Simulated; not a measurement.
# Simulated emission lines of ZrGa₃

ZrGa₃ in the tetragonal space group I4/mmm, with a = 3.971 Å and c = 8.729 Å. Computed with r²SCAN (a plane-wave cutoff of 500 eV and 12 × 12 × 12 k-points); the density of states was taken on 16 × 16 × 16 k-points. Each emission line was made from the density of states around the emitting atom, broadened by 0.3 eV (Gaussian, full width) and by the core hole's lifetime, without transition matrix elements; energies count from the Fermi level, not from the core level.

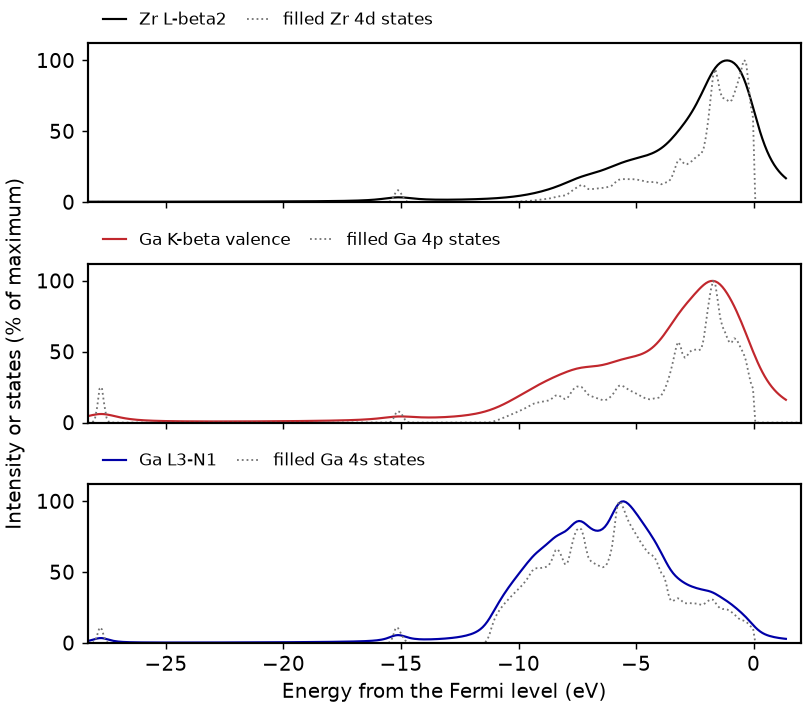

Maxima of at least 15 % of a line's height: Zr L-beta2 at −1.1 eV; Ga K-beta valence at −1.8 eV; Ga L3-N1 at −7.4 eV (86 %) and −5.5 eV (100 %). Each line shows only some of the states around its own atom: Zr L-beta2 the d states of Zr; Ga K-beta valence the p states of Ga; Ga L3-N1 the s states of Ga.

Run time: 20 s on 4 threads of Intel Xeon Platinum 8488C (Sapphire Rapids), shared host (SCF, states at listed k-points, bands and DOS, r2SCAN, ZrGa3, 4 atoms, k-mesh 12×12×12, cutoff 500 eV, dense mesh 16×16×16).
